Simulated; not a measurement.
**The substitutional impurity I_O in Al2O3 (R-3c) at charge +1**

Aim: the structure, spin and electronic states of I_O in Al2O3 (R-3c) with charge +1. The model is a cell of 80 host atoms with 1 O taken out and 1 I put in.

Program: an electronic-structure code. Level of theory: plane-wave PAW DFT, PBEsol; relaxation and single points of a defect supercell at fixed charge in a uniform background. Results are calculated unless marked as measured.

## 1. Starting point

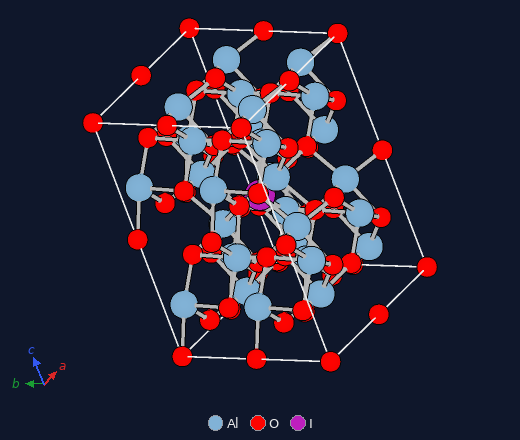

The cell as given, from a free direction (aluminium light blue, oxygen red, iodine pink). Bonds to atoms that aren't drawn are left out. Some periodic images of atoms are drawn too.

The cell holds 80 atoms: 32 Al, 47 O and 1 I. Its edges and angles: a = 10.278 Å, b = 10.278 Å, c = 10.278 Å, α = 55.3°, β = 55.3°, γ = 55.3°. It derives from Al2O3 (space group R-3c). Nearest the centre at fractional (0.625, 0.278, 0.472): I49 at 0.00 Å, Al2 at 1.86 Å, Al41 at 1.86 Å, Al53 at 1.97 Å, Al54 at 1.97 Å, O16 at 2.53 Å, O80 at 2.53 Å, O58 at 2.62 Å. The cell carries charge +1.

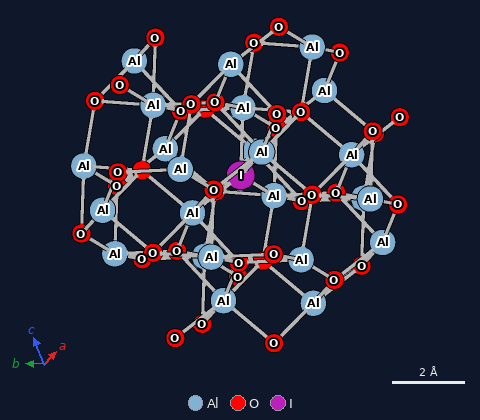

The atoms within 5 Å of the centre.

Screening for the image-charge correction: ε∞ = (3.29, 3.29, 3.26), ε0 = (9.66, 9.66, 11.75), from a response run on this crystal (DFPT, PBEsol) at that run's own cell.

The cell's shortest repeat is 9.5 Å.

## 2. Relaxation, PBEsol

Each atom starts 0.05 Å or so off its site in a random direction: a symmetric start keeps its symmetry, and would miss off-centre moves and Jahn–Teller distortions. Forces are taken at one point at (¼, ¼, ¼). The cell holds 1 electron fewer than the neutral one, with a uniform background that keeps it neutral on the whole.

File qp1.relax/input.yaml:

```yaml
crystal:
  lattice:
    - [4.77330533, 2.75586912, 8.67524507]
    - [-4.77330533, 2.75586912, 8.67524507]
    - [0.0, -5.51173823, 8.67524507]
  atoms:
    - { symbol: Al, position: [0.3239766, 0.3239766, 0.3239766] }
    - { symbol: Al, position: [0.4260234, 0.4260234, 0.4260234] }
    - { symbol: Al, position: [0.0739766, 0.0739766, 0.0739766] }
    - { symbol: Al, position: [0.1760234, 0.1760234, 0.1760234] }
    - { symbol: O, position: [0.22208415, 0.02791585, 0.375] }
    - { symbol: O, position: [0.47208415, 0.125, 0.27791585] }
    - { symbol: O, position: [0.02791585, 0.375, 0.22208415] }
    - { symbol: O, position: [0.375, 0.22208415, 0.02791585] }
    - { symbol: O, position: [0.125, 0.27791585, 0.47208415] }
    - { symbol: O, position: [0.27791585, 0.47208415, 0.125] }
    - { symbol: Al, position: [0.3239766, 0.3239766, 0.8239766] }
    - { symbol: Al, position: [0.4260234, 0.4260234, 0.9260234] }
    - { symbol: Al, position: [0.0739766, 0.0739766, 0.5739766] }
    - { symbol: Al, position: [0.1760234, 0.1760234, 0.6760234] }
    - { symbol: O, position: [0.22208415, 0.02791585, 0.875] }
    - { symbol: O, position: [0.47208415, 0.125, 0.77791585] }
    - { symbol: O, position: [0.02791585, 0.375, 0.72208415] }
    - { symbol: O, position: [0.375, 0.22208415, 0.52791585] }
    - { symbol: O, position: [0.125, 0.27791585, 0.97208415] }
    - { symbol: O, position: [0.27791585, 0.47208415, 0.625] }
    - { symbol: Al, position: [0.3239766, 0.8239766, 0.3239766] }
    - { symbol: Al, position: [0.4260234, 0.9260234, 0.4260234] }
    - { symbol: Al, position: [0.0739766, 0.5739766, 0.0739766] }
    - { symbol: Al, position: [0.1760234, 0.6760234, 0.1760234] }
    - { symbol: O, position: [0.22208415, 0.52791585, 0.375] }
    - { symbol: O, position: [0.47208415, 0.625, 0.27791585] }
    - { symbol: O, position: [0.02791585, 0.875, 0.22208415] }
    - { symbol: O, position: [0.375, 0.72208415, 0.02791585] }
    - { symbol: O, position: [0.125, 0.77791585, 0.47208415] }
    - { symbol: O, position: [0.27791585, 0.97208415, 0.125] }
    - { symbol: Al, position: [0.3239766, 0.8239766, 0.8239766] }
    - { symbol: Al, position: [0.4260234, 0.9260234, 0.9260234] }
    - { symbol: Al, position: [0.0739766, 0.5739766, 0.5739766] }
    - { symbol: Al, position: [0.1760234, 0.6760234, 0.6760234] }
    - { symbol: O, position: [0.22208415, 0.52791585, 0.875] }
    - { symbol: O, position: [0.47208415, 0.625, 0.77791585] }
    - { symbol: O, position: [0.02791585, 0.875, 0.72208415] }
    - { symbol: O, position: [0.375, 0.72208415, 0.52791585] }
    - { symbol: O, position: [0.125, 0.77791585, 0.97208415] }
    - { symbol: O, position: [0.27791585, 0.97208415, 0.625] }
    - { symbol: Al, position: [0.8239766, 0.3239766, 0.3239766] }
    - { symbol: Al, position: [0.9260234, 0.4260234, 0.4260234] }
    - { symbol: Al, position: [0.5739766, 0.0739766, 0.0739766] }
    - { symbol: Al, position: [0.6760234, 0.1760234, 0.1760234] }
    - { symbol: O, position: [0.72208415, 0.02791585, 0.375] }
    - { symbol: O, position: [0.97208415, 0.125, 0.27791585] }
    - { symbol: O, position: [0.52791585, 0.375, 0.22208415] }
    - { symbol: O, position: [0.875, 0.22208415, 0.02791585] }
    - { symbol: I, position: [0.625, 0.27791585, 0.47208415] }
    - { symbol: O, position: [0.77791585, 0.47208415, 0.125] }
    - { symbol: Al, position: [0.8239766, 0.3239766, 0.8239766] }
    - { symbol: Al, position: [0.9260234, 0.4260234, 0.9260234] }
    - { symbol: Al, position: [0.5739766, 0.0739766, 0.5739766] }
    - { symbol: Al, position: [0.6760234, 0.1760234, 0.6760234] }
    - { symbol: O, position: [0.72208415, 0.02791585, 0.875] }
    - { symbol: O, position: [0.97208415, 0.125, 0.77791585] }
    - { symbol: O, position: [0.52791585, 0.375, 0.72208415] }
    - { symbol: O, position: [0.875, 0.22208415, 0.52791585] }
    - { symbol: O, position: [0.625, 0.27791585, 0.97208415] }
    - { symbol: O, position: [0.77791585, 0.47208415, 0.625] }
    - { symbol: Al, position: [0.8239766, 0.8239766, 0.3239766] }
    - { symbol: Al, position: [0.9260234, 0.9260234, 0.4260234] }
    - { symbol: Al, position: [0.5739766, 0.5739766, 0.0739766] }
    - { symbol: Al, position: [0.6760234, 0.6760234, 0.1760234] }
    - { symbol: O, position: [0.72208415, 0.52791585, 0.375] }
    - { symbol: O, position: [0.97208415, 0.625, 0.27791585] }
    - { symbol: O, position: [0.52791585, 0.875, 0.22208415] }
    - { symbol: O, position: [0.875, 0.72208415, 0.02791585] }
    - { symbol: O, position: [0.625, 0.77791585, 0.47208415] }
    - { symbol: O, position: [0.77791585, 0.97208415, 0.125] }
    - { symbol: Al, position: [0.8239766, 0.8239766, 0.8239766] }
    - { symbol: Al, position: [0.9260234, 0.9260234, 0.9260234] }
    - { symbol: Al, position: [0.5739766, 0.5739766, 0.5739766] }
    - { symbol: Al, position: [0.6760234, 0.6760234, 0.6760234] }
    - { symbol: O, position: [0.72208415, 0.52791585, 0.875] }
    - { symbol: O, position: [0.97208415, 0.625, 0.77791585] }
    - { symbol: O, position: [0.52791585, 0.875, 0.72208415] }
    - { symbol: O, position: [0.875, 0.72208415, 0.52791585] }
    - { symbol: O, position: [0.625, 0.77791585, 0.97208415] }
    - { symbol: O, position: [0.77791585, 0.97208415, 0.625] }
  host:
    repeats: [2, 2, 2]
    atoms:
      - { symbol: Al, position: [0.6479532, 0.6479532, 0.6479532] }
      - { symbol: Al, position: [0.8520468, 0.8520468, 0.8520468] }
      # ... 8 more atoms of the perfect host
total_charge: 1
basis:
  ecutwfc: 420
  xc_grid: 2
hamiltonian:
  xc: pbesol
  pseudopotentials: { kind: paw, paw: { folder: soft_1 }, xc_functional: pbe }
kpoints:
  mp_grid: { grid: [1, 1, 1], shift: [0.25, 0.25, 0.25] }
scf:
  occupations: { method: fixed }
  max_iter: 100
output:
  forces: true
  charged_corrections:
    epsilon: [3.29, 3.29, 3.26]
    static_epsilon: [9.66, 9.66, 11.75]
    defect_position: [0.625, 0.277916, 0.472084]
relax:
  f_tol: 0.02
  max_steps: 80
  random_displacement: { amplitude: 0.05, seed: 7954 }
checkpoint:
  write: "../qp1.relax.run"
  compress: false
  write_wavefunctions: true
  write_every: 100000
```

Run with:

```bash
$ dft run input.yaml --threads 4 --pin off --max-ram 7536MiB --backend cpu --events-out ev --progress --plain --runs-dir out
```

Numbers of over 12 decimals in the logs are rounded to 6 here.

What it wrote:

```text
[... repeated set-up lines and file paths are left out, and long positions are rounded to six places ...]
Engine: dft, aarch64-unknown-linux-gnu
Pseudopotentials: kind: paw
Pseudopotential: Al, paw, valence charge 3, recommended cutoff 420 eV (normal), soft_1/Al.paw
Pseudopotential: O, paw, valence charge 6, recommended cutoff 420 eV (normal), soft_1/O.paw
Pseudopotential: I, paw, valence charge 17, recommended cutoff 420 eV (normal), soft_1/I.paw
Functional definition: PBEsol
  exchange = pbesol_x
  correlation = pbesol_c
Crystal: 80 atoms, lattice volume = 684.717 Å³
Basis set: ecut = 420 eV, 13355 PW (Γ), exchange–correlation on 144×144×144 points (8 copies of the dense FFT grid, shifted against one another)
Bands: 277, of which v1, the nominal top of the filled ones, is band 197 counted from 1 (196 counted from 0)
Symmetry: 1 space group operations
k-points: 1
Non-local potential: Al, projectors of the file, l = 0: 2, l = 1: 2, l = 2: 1
Non-local potential: O, projectors of the file, l = 0: 2, l = 1: 2, l = 2: 1
Non-local potential: I, projectors of the file, l = 0: 2, l = 1: 2, l = 2: 2, l = 3: 1
PAW form: soft (Blöchl's): semilocal exchange-correlation on the pseudo side does not see the compensation charge
PAW frozen core: Al, regenerated for the run's functional, and the local potential with it (the file was generated under x = pbe(κ = 0.804, μ = 0.219515), c = pbe(β = 0.066725))
PAW frozen core: O, regenerated for the run's functional, and the local potential with it (the file was generated under x = pbe(κ = 0.804, μ = 0.219515), c = pbe(β = 0.066725))
PAW frozen core: I, regenerated for the run's functional, and the local potential with it (the file was generated under x = pbe(κ = 0.804, μ = 0.219515), c = pbe(β = 0.066725))
PAW one-centre angular grid: Al, 110 points (default); XC on 64 Gauss nodes
PAW one-centre angular grid: O, 110 points (default); XC on 64 Gauss nodes
PAW one-centre angular grid: I, 590 points (default); XC on 64 Gauss nodes
Initial density: superposition of atomic densities (chi_scale 0.1, normalization cell, long waves kept (reshape's long-wave potential 0.42 eV rms))
Initial wavefunctions: pseudopotential atomic-orbital guess
Functional: x = pbesol(κ = 0.804, μ = 0.123457), c = pbesol(β = 0.046)
SCF iter   1: F=—  HF=-50713.882213 eV  |F-HF|=—  |Δ(HF+E_count)|=         —  Δρ=1.20e-1  dr2=9.47e1  ethr=3.10e-3  ⟨swp⟩=7.0  Hψ=914  notcnv=0  defer=77
preconditioner: auto → Resta (q_TF=auto, 2.488 Å⁻¹)  ε∞=3.3  [insulator: Δε(μ)=6.617 eV  Ē_g=18.160 eV  n_scr=174 (ndim 8)  ℏωp=27.8 eV  f_vac=0.000  ε∞_Penn≈3.3]
SCF iter   2: F=—  HF=-50687.968079 eV  |F-HF|=—  |Δ(HF+E_count)|=    2.59e1  Δρ=4.26e-2  dr2=7.44e0  ethr=3.10e-3  ⟨swp⟩=4.0  Hψ=492  notcnv=0  defer=76
SCF iter   3: F=—  HF=-50686.128253 eV  |F-HF|=—  |Δ(HF+E_count)|=    1.84e0  Δρ=2.05e-2  dr2=1.90e0  ethr=1.89e-3  ⟨swp⟩=4.0  Hψ=217  notcnv=0  defer=78
SCF iter   4: F=—  HF=-50685.742317 eV  |F-HF|=—  |Δ(HF+E_count)|=   3.86e-1  Δρ=2.33e-3  dr2=2.32e-2  ethr=4.82e-4  ⟨swp⟩=4.0  Hψ=358  notcnv=0  defer=78
SCF iter   5: F=—  HF=-50685.746719 eV  |F-HF|=—  |Δ(HF+E_count)|=   4.40e-3  Δρ=1.20e-3  dr2=7.14e-3  ethr=5.88e-6  ⟨swp⟩=3.0  Hψ=486  notcnv=0  defer=78
SCF iter   6: F=—  HF=-50685.746965 eV  |F-HF|=—  |Δ(HF+E_count)|=   2.46e-4  Δρ=3.45e-4  dr2=6.59e-4  ethr=1.81e-6  ⟨swp⟩=3.0  Hψ=402  notcnv=0  defer=78
SCF iter   7: F=—  HF=-50685.747018 eV  |F-HF|=—  |Δ(HF+E_count)|=   5.26e-5  Δρ=8.19e-5  dr2=5.38e-5  ethr=1.67e-7  ⟨swp⟩=2.0  Hψ=391  notcnv=0  defer=78
SCF iter   8: F=—  HF=-50685.747052 eV  |F-HF|=—  |Δ(HF+E_count)|=   3.42e-5  Δρ=5.73e-5  dr2=1.69e-5  ethr=2.54e-9  ⟨swp⟩=4.0  Hψ=867  notcnv=0
SCF iter   9: F=-50685.747050 eV  HF=-50685.747050 eV  |F-HF|=3.00e-7  |Δ(HF+E_count)|=   1.66e-6  Δρ=1.21e-5  dr2=8.05e-7  ethr=2.54e-9  ⟨swp⟩=4.0  Hψ=771  notcnv=0
SCF 1 converged in 9 iterations: F = -50685.747050 eV  dr2 = 8.05e-7
  greatest PAW one-centre occupation: 1.000 electrons in one spin orbital (limit 2), on the I atom at site 48 (counted from 0), in its partial waves of l = 2
relax step   1: F+E_penalty+E_count = -50685.74705011 eV  Δ(F+E_penalty+E_count) = +0.000e0 eV  max|allowed force component| = 2.425e1 eV/Å  Δτ_max = 0.0000 Å  (9 SCF iters, dr2 threshold 1.00e-5 eV, accepted)
[... the SCF cycles and remarks between the steps are left out from here to the last step ...]
relax step   2: F+E_penalty+E_count = -50696.78843148 eV  Δ(F+E_penalty+E_count) = -1.104e1 eV  max|allowed force component| = 1.047e1 eV/Å  Δτ_max = 0.1949 Å  (6 SCF iters, dr2 threshold 1.00e-4 eV, accepted)
relax step   3: F+E_penalty+E_count = -50701.81288618 eV  Δ(F+E_penalty+E_count) = -5.024e0 eV  max|allowed force component| = 4.389e0 eV/Å  Δτ_max = 0.2000 Å  (6 SCF iters, dr2 threshold 1.00e-4 eV, accepted)
relax step   4: F+E_penalty+E_count = -50702.88136446 eV  Δ(F+E_penalty+E_count) = -1.068e0 eV  max|allowed force component| = 3.165e-1 eV/Å  Δτ_max = 0.1733 Å  (6 SCF iters, dr2 threshold 1.00e-4 eV, accepted)
relax step   5: F+E_penalty+E_count = -50702.89751649 eV  Δ(F+E_penalty+E_count) = -1.615e-2 eV  max|allowed force component| = 5.601e-2 eV/Å  Δτ_max = 0.0311 Å  (5 SCF iters, dr2 threshold 6.26e-6 eV, accepted)
SCF iter   1: F=—  HF=-50702.897818 eV  |F-HF|=—  |Δ(HF+E_count)|=         —  Δρ=3.24e-4  dr2=5.45e-4  ethr=1.78e-6  ⟨swp⟩=6.0  Hψ=542  notcnv=0  defer=78
SCF iter   2: F=—  HF=-50702.897687 eV  |F-HF|=—  |Δ(HF+E_count)|=   1.31e-4  Δρ=1.57e-4  dr2=1.25e-4  ethr=1.38e-7  ⟨swp⟩=2.0  Hψ=482  notcnv=0  defer=78
SCF iter   3: F=—  HF=-50702.897660 eV  |F-HF|=—  |Δ(HF+E_count)|=   2.74e-5  Δρ=5.80e-5  dr2=1.71e-5  ethr=3.17e-8  ⟨swp⟩=2.0  Hψ=398  notcnv=0  defer=77
SCF iter   4: F=—  HF=-50702.898118 eV  |F-HF|=—  |Δ(HF+E_count)|=   4.58e-4  Δρ=1.80e-5  dr2=1.47e-6  ethr=4.35e-9  ⟨swp⟩=3.0  Hψ=372  notcnv=0  defer=77
SCF iter   5: F=-50702.898118 eV  HF=-50702.898118 eV  |F-HF|=1.77e-8  |Δ(HF+E_count)|=   2.35e-7  Δρ=3.52e-6  dr2=7.35e-8  ethr=2.54e-11  ⟨swp⟩=3.0  Hψ=905  notcnv=0
SCF 6 converged in 5 iterations: F = -50702.898118 eV  dr2 = 7.35e-8
relax step   6: F+E_penalty+E_count = -50702.89811779 eV  Δ(F+E_penalty+E_count) = -6.013e-4 eV  max|allowed force component| = 3.918e-3 eV/Å  Δτ_max = 0.0064 Å  (5 SCF iters, accepted)
NSCF: frozen V_eff on 1 k-points
the band table was solved once a step of the walk had ended and its energy, with any forces and stress, was formed, with the checks that follow a solve (1429 applications of the Hamiltonian). They found nothing against the state; [...]
SCF converged after 5 iterations
Free energy (F): -50702.898118 eV
Harris-Foulkes:  -50702.898118 eV  (|F-HF|=1.77e-8)
Internal energy: -50702.898118 eV  (E = F + TS)
E sigma→0 (E₀):  -50702.898118 eV
Fermi energy:    9.139112 eV
--- Per-component energies (eV) ---
  E_band       = 297.991986
  E_kinetic    = 9107.791491
  E_local      = -17024.778205  (includes V_loc(G=0)·N_el)
  E_nonlocal   = 2904.882023
  E_hartree    = 6635.549525
  E_xc         = -4719.503390
  E_vxc        = -5438.248234  (∫ρ·V_xc dr)
  E_paw        = -26733.704563  (= ΣΔE_a)
  E_vpaw       = -2522.792656  (= ΣTr[D̂ρ^β])
  E_aug_tail   = 0.034799  (compensation charges beyond the density's cutoff)
  E_ewald      = -20875.852916
  E_core_change = 2.683118  (= ΣΔE_core)
  E_smearing   = -0.000000  (= −TS)
  E_closure    = -0.000000  (closes the sum)
  E_deformation_potential = 19.086732  (in the stress; not in F)
  Σ components = -50702.898118   (vs F -50702.898118, Δ=0.00e0)
--- Forces (eV/Å), atoms counted from 1 ---
  atom   1  Al    -0.00000940    -0.00018385     0.00067666
  atom   2  Al    -0.00017875    -0.00098025     0.00293712
  [... 13 atoms left out ...]
  atom  16  O      0.00206480    -0.00023578     0.00010633
  [... 1 atom left out ...]
  atom  18  O      0.00190973    -0.00391899     0.00031267
  [... 22 atoms left out ...]
  atom  41  Al     0.00064612    -0.00056607    -0.00230094
  [... 3 atoms left out ...]
  atom  45  O      0.00127622    -0.00142554    -0.00023873
  [... 3 atoms left out ...]
  atom  49  I      0.00079545    -0.00102331    -0.00033772
  [... 3 atoms left out ...]
  atom  53  Al    -0.00110720    -0.00112923     0.00140480
  atom  54  Al     0.00136135    -0.00032066    -0.00106006
  [... 3 atoms left out ...]
  atom  58  O      0.00149945    -0.00262888    -0.00077416
  [... 21 atoms left out ...]
  atom  80  O     -0.00077046    -0.00131808    -0.00085286
  max |Σ_I F_I| component: 5.49e-5 eV/Å
--- Charged-cell corrections in eV (Makov–Payne, q = +1.000 e, ε = [9.660, 9.660, 11.750]) ---
  F (periodic)     = -50702.898118  (uncorrected; the corrections below are reported, never added to it)
  E_corr1          = +0.228800  (monopole, q²α_M/2ε̄L, of the cell on which ε is isotropic)
  F Makov-Payne    = -50702.669318  (F + E_corr1; no measured alignment; for a localised charge, not one spread in a band: unchecked)
  no potential alignment in this run, which stands beside a crystal: run the host's input off dft write-host-input, and read the two finished runs by dft place-levels (neither reads a slab, a wire or a sheet, whose cell leaves a vacuum)
--- Band table (eV) ---
  k-point 0: bands = ["-34.9534", "-34.9450", "-34.8688", "-34.8465", [... 269 left out ...] "20.9253", "20.9566", "21.0113", "21.0773"]
--- Relaxed structure (6 steps of the walk, 6 accepted, 0 SCFs on fresh bases) ---
  F+E_penalty+E_count = -50702.89811779 eV   max|allowed force component| = 3.918e-3 eV/Å
  atoms:
    - { symbol: Al, position: [0.321530, 0.318486, 0.323101] }
    - { symbol: Al, position: [0.371602, 0.474055, 0.412118] }
    [... 13 atoms left out ...]
    - { symbol: O, position: [0.469715, 0.118618, 0.783373] }
    [... 1 atom left out ...]
    - { symbol: O, position: [0.365173, 0.220677, 0.528716] }
    [... 22 atoms left out ...]
    - { symbol: Al, position: [0.879367, 0.337787, 0.275798] }
    [... 3 atoms left out ...]
    - { symbol: O, position: [0.717896, 0.022059, 0.379839] }
    [... 3 atoms left out ...]
    - { symbol: I, position: [0.625484, 0.299252, 0.450658] }
    [... 3 atoms left out ...]
    - { symbol: Al, position: [0.557441, 0.053076, 0.587305] }
    - { symbol: Al, position: [0.693535, 0.162592, 0.696826] }
    [... 3 atoms left out ...]
    - { symbol: O, position: [0.885791, 0.221168, 0.529245] }
    [... 21 atoms left out ...]
    - { symbol: O, position: [0.781238, 0.966523, 0.631289] }
```

The job ended after 58 s (4 threads of Arm Neoverse V1, shared host; peak memory 1.4 GiB).

The steps of the relaxation:

| step | energy less that of the first step (eV) | largest force component (eV/Å) |
| --- | --- | --- |
| 1 | 0.0000 | 24.2495 |
| 2 | -11.0414 | 10.4709 |
| 3 | -16.0658 | 4.3894 |
| 4 | -17.1343 | 0.3165 |
| 5 | -17.1505 | 0.0560 |
| 6 | -17.1511 | 0.0039 |

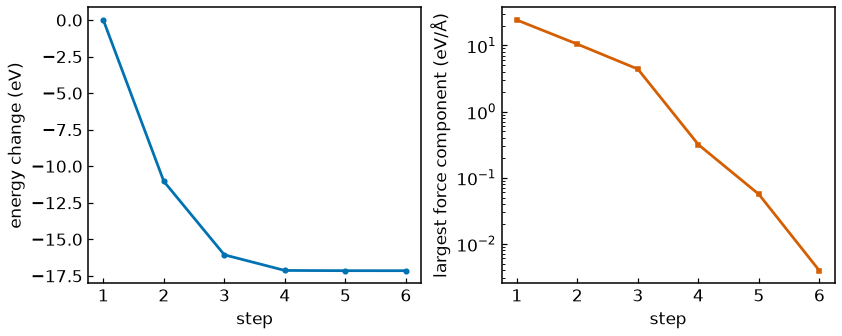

Energy and largest force along the relaxation.

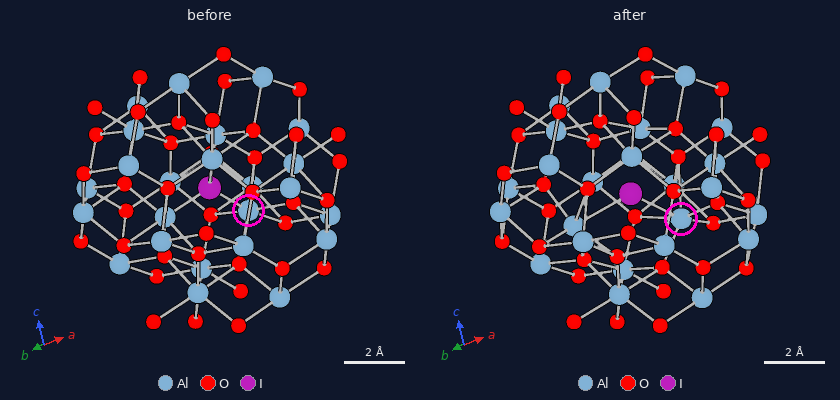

Before and after: the atoms that start within 5 Å of the centre. Al41, which moves most, is ringed if it is among them.

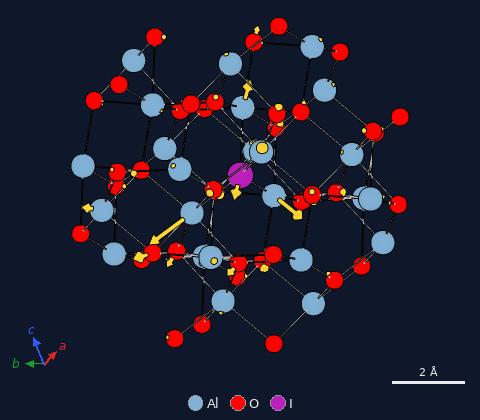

Displacements in the relaxation from the typed sites near the centre, exaggerated, the mean shift taken out; the longest in the cell stands for 0.53 Å.

The atoms that moved most (Å, from the sites as typed, ahead of the random displacement, the mean shift of all atoms taken out):

```
atom      dx      dy      dz  length
Al41   0.193   0.459   0.179   0.530
 Al2  -0.494   0.062  -0.179   0.529
Al54   0.143  -0.100   0.213   0.275
Al53   0.016  -0.174  -0.212   0.275
 O25  -0.184  -0.081  -0.123   0.236
  O7   0.162   0.119   0.123   0.236
 I49  -0.105   0.181   0.000   0.209
 Al4   0.143   0.059   0.023   0.156
```

The largest force component ends at 0.0039 eV/Å, within the tolerance of 0.02 eV/Å. The energy fell by 17.15 eV, counted from the randomly displaced start.

Neighbours of I49 at the end:

| atom | distance (Å) |
| --- | --- |
| Al2 | 2.287 |
| Al41 | 2.287 |
| Al54 | 2.391 |
| Al53 | 2.391 |
| O65 | 2.728 |
| O47 | 2.728 |
| O16 | 2.764 |
| O80 | 2.764 |
| O58 | 2.781 |
| O18 | 2.781 |
| O26 | 2.821 |
| O50 | 2.821 |

(Part 1 of 2 ends here.)

[Logs are printed without paths, hosts, clocks, repeated set-up lines and the standing remarks that a program may print on its own settings, such as how far it seeks lower states.]

[Hosts, paths, dates, database ids (printed as entryN), source tags and the programs' standing remarks are cut or masked in the printed files.]

[A defect's name tells the site on which it was built; relaxed atoms can leave that site.]

[For some hosts the program warned that the k-mesh of the response run may be too coarse for force constants and the static dielectric constant; such warnings are not shown here.]
